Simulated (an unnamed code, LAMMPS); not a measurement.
# Na+ TFSI- in fluoroethylene carbonate at 400 K (228 atoms) in motion

Aim: follow Na+ TFSI- in fluoroethylene carbonate at 400 K (228 atoms) for a short time with forces from DFT, then look at structure and electrons in the last frame.

Calculated with the unnamed code; Kohn-Sham DFT, PBE+D3(BJ), PAW (set soft_2), plane waves.

## Step 1: The structure

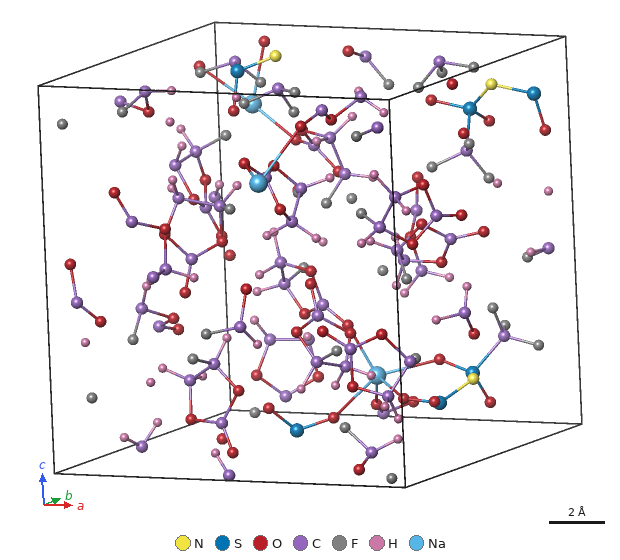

Start, viewed slightly off an axis; nitrogen yellow, sulfur blue, oxygen red, carbon purple, fluorine grey, hydrogen pink, sodium blue. Bonds to atoms that aren't drawn are left out. Some periodic images of atoms are drawn too.

The cell holds 228 atoms: 3 N, 6 S, 66 O, 60 C, 36 F, 54 H and 3 Na. Its edges and angles: a = 14.355 Å, b = 14.355 Å, c = 14.355 Å, α = 90.0°, β = 90.0°, γ = 90.0°. 18 fluoroethylene carbonate, 3 Na+, 3 TFSI- placed at random, at 1.58 g/cm³; overlaps pushed apart, then 10 ps at 550 K with Joung-Cheatham ions (J. Phys. Chem. B 112, 9020 (2008)); MMFF94 bonds, angles, torsions, charges and radii (Halgren, J. Comput. Chem. 17, 490 (1996)) in harmonic and 12-6 forms; charges of ions scaled by 0.8. Snapshot after 30 ps at 400 K and fixed volume.

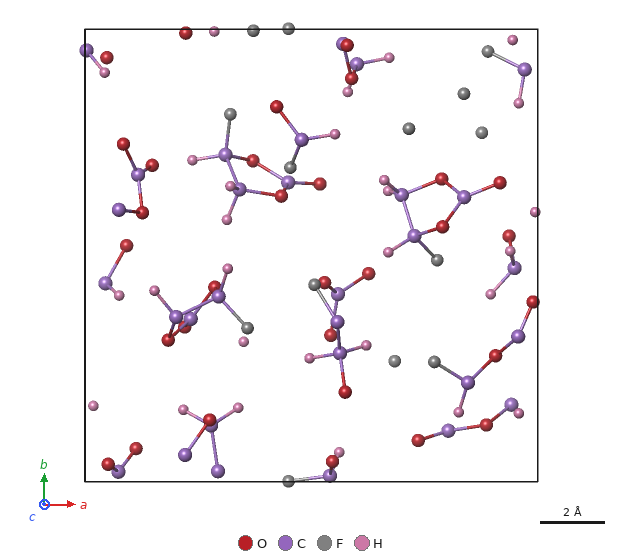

A slice 6 Å thick through the middle of the cell. Bonds to atoms that aren't drawn are left out.

Before any run, some limits are plain. The network of contacts between molecules at the start is that of the classical potential that made the cell, and needn't be the one that DFT or experiment would give. The density was typed from a rule of thumb and may lie off the real one at this temperature. Sampling is at Γ alone, for a cell whose shortest periodic width is 14 Å.

## Step 2: How the cell was made

A classical potential makes the cell.

This step: classical MD, Joung-Cheatham ions (J. Phys. Chem. B 112, 9020 (2008)); MMFF94 bonds, angles, torsions, charges and radii (Halgren, J. Comput. Chem. 17, 490 (1996)) in harmonic and 12-6 forms; charges of ions scaled by 0.8 (LAMMPS 22 Jul 2025 - Update 4).

File in.lmp:

```
# Na+ TFSI- in fluoroethylene carbonate
units real
atom_style full
boundary p p p
bond_style harmonic
angle_style harmonic
dihedral_style opls
improper_style harmonic
special_bonds lj 0 0 0.5 coul 0 0 0.75
read_data data.lmp
neigh_modify delay 0 every 1 check yes one 4000
comm_modify cutoff 12.0
timestep 0.5
thermo_style custom step time temp pe press density
thermo_modify norm yes
# push overlapping molecules apart
pair_style soft 2.6
pair_coeff * * 0.0
variable a equal ramp(1,60)
fix ad all adapt 1 pair soft a * * v_a
velocity all create 550 637701 mom yes dist gaussian
fix lim all nve/limit 0.03
fix lan all langevin 550 550 50 637702 zero yes
thermo 1000
run 3000 post no
unfix ad
pair_style lj/cut/coul/long 9.0
pair_modify mix arithmetic tail yes
pair_coeff 1 1 0.0721 3.5530   # N
pair_coeff 2 2 0.2681 3.4180   # S
pair_coeff 3 3 0.0763 3.0960   # O
pair_coeff 4 4 0.0678 3.3680   # C
pair_coeff 5 5 0.0801 2.5590   # F
pair_coeff 6 6 0.0763 3.0430   # O
# [... 22 lines left out ...]
compute msd all msd com yes
thermo 7500
fix md all nvt temp 400 400 100
run 30000 post no
print "== T400: mean square displacement over the hold $(c_msd[4]:%.2f) A^2"
unfix md
uncompute msd
write_dump all custom T400.dump id type xs ys zs modify sort id
```

The run is started by

```console
$ lmp -in in.lmp -log none -nocite
```

Numbers of over 12 decimals in the logs are rounded to 6 here.

The program printed:

```text
LAMMPS (22 Jul 2025 - Update 4)
Reading data file ...
  orthogonal box = (0 0 0) to (14.35526 14.35526 14.35526)
  228 atoms
  orthogonal box = (0 0 0) to (14.35526 14.35526 14.35526)
  222 bonds
  381 angles
  414 dihedrals
  18 impropers
   Step          Time           Temp          PotEng         Press         Density
         0   0              550            0.80503032     810.55598      1.5819982
      1000   500            500.19502      2.1497784      14398.098      1.5819982
      2000   1000           512.72414      1.9867944      25010.232      1.5819982
      3000   1500           559.08405      1.7955489      12668.159      1.5819982
[... 29 lines left out ...]
10000 steps with 228 atoms
   Step          Time           Temp          PotEng         Press         Density
[... 4 lines left out ...]
5000 steps with 228 atoms
   Step          Time           Temp          PotEng         Press         Density
[... 2 lines left out ...]
     30000   29000          389.4593      -2.2445008      1513.2014      1.5819982
     37500   36500          381.35656     -2.2085873     -2249.5207      1.5819982
     45000   44000          377.8843      -2.3635272     -1444.9838      1.5819982
     47000   46000          415.39565     -2.1613301     -4817.0845      1.5819982
30000 steps with 228 atoms
== T400: mean square displacement over the hold 17.11 A^2
```

The input also reads data.lmp (atoms, bonds and types; not printed here).

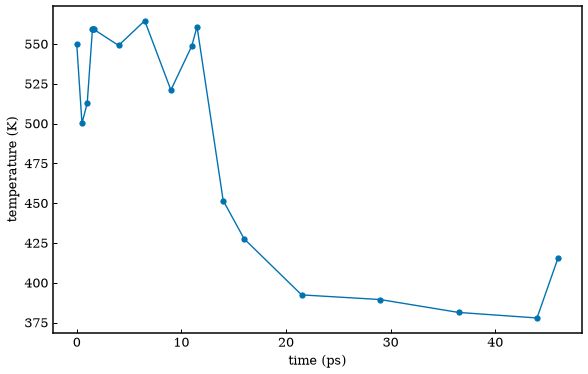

Temperature, plotted against time.

## Step 3: Single point at the start

A single point comes first, to see the forces before anything moves.

File input.yaml:

```yaml
crystal:
  lattice:
    - [14.35526, 0.0, 0.0]
    - [0.0, 14.35526, 0.0]
    - [0.0, 0.0, 14.35526]
  atoms:
    - { symbol: "N", position: [0.86372, 0.67099, 0.16561] }
    - { symbol: S, position: [0.80442, 0.59456, 0.11403] }
    - { symbol: O, position: [0.83656, 0.50238, 0.13339] }
    - { symbol: O, position: [0.70614, 0.58695, 0.12283] }
    - { symbol: C, position: [0.83394, 0.61534, 0.99155] }
    - { symbol: F, position: [0.80873, 0.54102, 0.93647] }
    - { symbol: F, position: [0.80015, 0.69285, 0.95006] }
    - { symbol: F, position: [0.93112, 0.61503, 0.98096] }
    - { symbol: S, position: [0.81476, 0.76505, 0.16369] }
    - { symbol: O, position: [0.83485, 0.81756, 0.08012] }
    - { symbol: O, position: [0.71892, 0.77087, 0.1942] }
    - { symbol: C, position: [0.88027, 0.82153, 0.25231] }
    - { symbol: F, position: [0.83837, 0.90935, 0.26379] }
    - { symbol: F, position: [0.87698, 0.77093, 0.33291] }
    - { symbol: F, position: [0.9717, 0.83249, 0.22986] }
    - { symbol: "N", position: [0.84925, 0.87013, 0.89229] }
    - { symbol: S, position: [0.76989, 0.89923, 0.82135] }
    - { symbol: O, position: [0.67365, 0.87397, 0.84444] }
    - { symbol: O, position: [0.77753, 0.98991, 0.77544] }
    - { symbol: C, position: [0.79673, 0.81864, 0.72773] }
    - { symbol: F, position: [0.83736, 0.85697, 0.65217] }
    - { symbol: F, position: [0.84258, 0.74496, 0.759] }
    - { symbol: F, position: [0.71586, 0.77972, 0.68901] }
    - { symbol: S, position: [0.94885, 0.91007, 0.86516] }
    - { symbol: O, position: [0.0233, 0.85987, 0.9104] }
    - { symbol: O, position: [0.96659, 0.93017, 0.76854] }
    - { symbol: C, position: [0.95039, 0.026, 0.92251] }
    - { symbol: F, position: [0.02192, 0.08369, 0.88841] }
    - { symbol: F, position: [0.86952, 0.0649, 0.89035] }
    - { symbol: F, position: [0.94457, 0.03459, 0.01601] }
    - { symbol: "N", position: [0.3716, 0.60556, 0.99116] }
    - { symbol: S, position: [0.42926, 0.52453, 0.04113] }
    [... 190 atom lines left out ...]
    - { symbol: H, position: [0.57674, 0.26908, 0.19491] }
    - { symbol: H, position: [0.59319, 0.42902, 0.1789] }
    - { symbol: H, position: [0.70674, 0.409, 0.21188] }
    - { symbol: Na, position: [0.61068, 0.01315, 0.76819] }
    - { symbol: Na, position: [0.14887, 0.90173, 0.81078] }
    - { symbol: Na, position: [0.58223, 0.68462, 0.16201] }
kpoints:
  mp_grid: { grid: [1, 1, 1] }
hamiltonian:
  xc: pbe
  dispersion: d3bj
scf:
  occupations: { method: fermi_dirac, width: 0.025 }
output:
  forces: true
```

The run is started by

```console
$ dft run input.yaml --threads 4 --pin off --max-ram 8192MiB --backend cpu --events-out ev --progress --plain --runs-dir out
```

The program printed:

```text
Engine: dft, aarch64-unknown-linux-gnu
Pseudopotentials: kind: paw
Pseudopotential: N, paw, valence charge 5, recommended cutoff 420 eV (normal), N.paw
Pseudopotential: S, paw, valence charge 6, recommended cutoff 420 eV (normal), S.paw
Pseudopotential: O, paw, valence charge 6, recommended cutoff 420 eV (normal), O.paw
Pseudopotential: C, paw, valence charge 4, recommended cutoff 420 eV (normal), C.paw
Pseudopotential: F, paw, valence charge 7, recommended cutoff 420 eV (normal), F.paw
Pseudopotential: H, paw, valence charge 1, recommended cutoff 420 eV (normal), H.paw
Pseudopotential: Na, paw, valence charge 9, recommended cutoff 420 eV (normal), Na.paw
[... 5 lines on functional and potentials left out ...]
Crystal: 228 atoms, lattice volume = 2958.239 Å³
Basis set: ecut = 420 eV, 57747 PW (Γ), exchange–correlation on 192×192×192 points (8 copies of the dense FFT grid, shifted against one another)
Bands: 738, of which v1, the nominal top of the filled ones, is band 510 counted from 1 (509 counted from 0)
Symmetry: 1 space group operations
Space group: P1 (ITA 1), of the structure as read, at distance tolerance 1.4e-4 Å
k-points: 1
[... 15 lines on functional and potentials left out ...]
Initial density: superposition of atomic densities (neutral atoms: chi_scale 0, normalization atom), corrected by the library's trained network
Initial wavefunctions: pseudopotential atomic-orbital guess
Functional: x = pbe(κ = 0.804, μ = 0.219515), c = pbe(β = 0.066725)
SCF iter   1: F=—  HF=-93426.481775 eV  |F-HF|=—  |Δ(HF+E_count)|=         —  Δρ=6.51e-3  dr2=1.26e0  ethr=1.77e-3  ⟨swp⟩=6.0  Hψ=3125  notcnv=0  defer=199
preconditioner: auto → Resta (q_TF=auto, 2.285 Å⁻¹)  ε∞=2.5  [insulator: Δε(μ)=4.551 eV  Ē_g=17.613 eV  σ=0.025 eV  W_gap=1.00  n_scr=618 (ndim 8)  ℏωp=21.7 eV  f_vac=0.326  D(μ)=0.00/eV (n_scr^D=0)  ε∞_Penn≈2.5]
SCF iter   2: F=—  HF=-93426.171189 eV  |F-HF|=—  |Δ(HF+E_count)|=   3.11e-1  Δρ=3.50e-3  dr2=2.72e-1  ethr=1.24e-4  ⟨swp⟩=2.0  Hψ=1258  notcnv=0  defer=219
SCF iter   3: F=—  HF=-93426.144728 eV  |F-HF|=—  |Δ(HF+E_count)|=   2.65e-2  Δρ=1.52e-3  dr2=8.82e-2  ethr=2.66e-5  ⟨swp⟩=4.0  Hψ=950  notcnv=0  defer=72
automatic band count: iteration 3 solves 591 bands in place of 738: the levels show a gap, and the empty bands left out lie too high to hold charge; the band table lists the bands solved (type scf.n_extra_bands for more)
SCF iter   4: F=—  HF=-93426.127452 eV  |F-HF|=—  |Δ(HF+E_count)|=   1.73e-2  Δρ=5.59e-4  dr2=1.24e-2  ethr=8.65e-6  ⟨swp⟩=4.0  Hψ=961  notcnv=0  defer=72
SCF iter   5: F=—  HF=-93426.124436 eV  |F-HF|=—  |Δ(HF+E_count)|=   3.02e-3  Δρ=3.20e-4  dr2=3.29e-3  ethr=1.22e-6  ⟨swp⟩=3.0  Hψ=1133  notcnv=0  defer=72
SCF iter   6: F=—  HF=-93426.123568 eV  |F-HF|=—  |Δ(HF+E_count)|=   8.68e-4  Δρ=1.10e-4  dr2=4.05e-4  ethr=3.22e-7  ⟨swp⟩=3.0  Hψ=975  notcnv=0  defer=72
SCF iter   7: F=—  HF=-93426.123500 eV  |F-HF|=—  |Δ(HF+E_count)|=   6.84e-5  Δρ=5.15e-5  dr2=7.48e-5  ethr=3.97e-8  ⟨swp⟩=3.0  Hψ=971  notcnv=0  defer=72
SCF iter   8: F=—  HF=-93426.128289 eV  |F-HF|=—  |Δ(HF+E_count)|=   4.79e-3  Δρ=2.48e-5  dr2=1.73e-5  ethr=7.33e-9  ⟨swp⟩=3.0  Hψ=1028  notcnv=0  defer=72
SCF iter   9: F=—  HF=-93426.128286 eV  |F-HF|=—  |Δ(HF+E_count)|=   2.79e-6  Δρ=7.09e-6  dr2=1.66e-6  ethr=1.70e-9  ⟨swp⟩=3.0  Hψ=971  notcnv=0  defer=72
SCF iter  10: F=—  HF=-93426.128286 eV  |F-HF|=—  |Δ(HF+E_count)|=   5.98e-8  Δρ=4.85e-6  dr2=6.38e-7  ethr=1.63e-10  ⟨swp⟩=3.0  Hψ=992  notcnv=0  defer=72
SCF iter  11: F=-93426.128286 eV  HF=-93426.128286 eV  |F-HF|=1.59e-8  |Δ(HF+E_count)|=   1.41e-7  Δρ=1.10e-6  dr2=3.93e-8  ethr=9.80e-12  ⟨swp⟩=3.0  Hψ=2240  notcnv=0
SCF 1 converged in 11 iterations: F = -93426.128286 eV  dr2 = 3.93e-8
  greatest PAW one-centre occupation: 0.999 electrons in one spin orbital (limit 2), on the Na atom at site 227 (counted from 0), in its partial waves of l = 0
SCF converged after 11 iterations
Free energy (F): -93426.128286 eV
Harris-Foulkes:  -93426.128286 eV  (|F-HF|=1.59e-8)
Internal energy: -93426.128286 eV  (E = F + TS)
E sigma→0 (E₀):  -93426.128286 eV
Fermi energy:    2.167378 eV
--- Per-component energies (eV) ---
  E_band       = -9897.541270
  E_kinetic    = 26633.276261
  E_local      = -105648.288416  (includes V_loc(G=0)·N_el)
  E_nonlocal   = 8167.804080
  E_hartree    = 40624.329168
  E_xc         = -11921.440406
  E_vxc        = -14905.258957  (∫ρ·V_xc dr)
  E_paw        = -28418.683238  (= ΣΔE_a)
  E_vpaw       = -5393.897222  (= ΣTr[D̂ρ^β])
  E_aug_tail   = 0.162827  (compensation charges beyond the density's cutoff)
  E_ewald      = -22851.024517
  E_disp       = -12.264046  (pairwise vdW)
  E_smearing   = -0.000000  (= −TS)
  E_closure    = 0.000000  (closes the sum)
  Σ components = -93426.128286   (vs F -93426.128286, Δ=0.00e0)
--- Forces (eV/Å), atoms counted from 1 ---
  atom   1  N     -0.14130603    -2.52718758     0.02710324
  atom   2  S      1.28272557    -2.36837509     0.34977452
  atom   3  O      2.42267232    -1.28397740    -0.08391720
  atom   4  O     -3.11989802     2.06497670    -0.21934852
  atom   5  C      2.00394326    -0.47516222    -2.83750802
  atom   6  F     -0.67649671     0.45043277     0.70715614
  atom   7  F      0.01297329    -0.86632908     0.72896535
  atom   8  F     -1.38979660     0.59149970     0.72960217
  atom   9  S     -0.52190357     3.47488367    -1.67931076
  atom  10  O      0.09164555     0.38063871     0.07653717
  atom  11  O     -0.96965291    -0.28508114     0.83251485
  atom  12  C      0.85412068     0.82876394     1.41431450
  atom  13  F      0.92489845    -1.37467484     0.08255125
  atom  14  F     -0.14975308     1.04711258    -0.51014437
[...]
atom 227  Na     0.36875586     0.05497996     0.00000811
  atom 228  Na     0.46164783    -0.14345487    -0.60489575
  max |Σ_I F_I| component: 9.04e-5 eV/Å
```

It took 61 s on 4 threads of Arm Neoverse V2, shared host; peak memory 5.1 GiB.

Numbers from this run:

```yaml
free_energy: -93426.1283 eV
free_energy_per_atom: -409.7637 eV/atom
scf_cycles: 11
r_m_s_force_component: 1.297 eV/Å
longest_force: 6.651 eV/Å
fermi_energy: 2.167 eV
```

The r.m.s. force component of 1.3 eV/Å sets the starting point.

Length of the force by element:

```tsv
element	coordination	atoms	mean length of the force (eV/Å)	spread	least	most
C	all	60	2.74	1.32	0.741	6.65
F	all	36	1.40	0.655	0.178	3.79
H	all	54	1.20	0.559	0.315	2.72
N	all	3	2.49	1.43	0.714	4.23
Na	all	3	0.578	0.164	0.373	0.774
O	all	66	1.91	1.02	0.39	4.59
S	all	6	3.17	1.65	1.76	6.52
```

(Part 1 of 3 ends here.)

[Logs are printed without paths, hosts, clocks, repeated set-up lines and the standing remarks that a program may print on its own settings, such as how far it seeks lower states.]

[Hosts, paths, dates, database ids (printed as entryN), source tags and the programs' standing remarks are cut or masked in the printed files.]

[The MMFF94 radii named for the starting cell were scaled by 0.96; in molecules described by MMFF94, hydrogen bound to N, O or S took a small fixed 12-6 site in their place.]
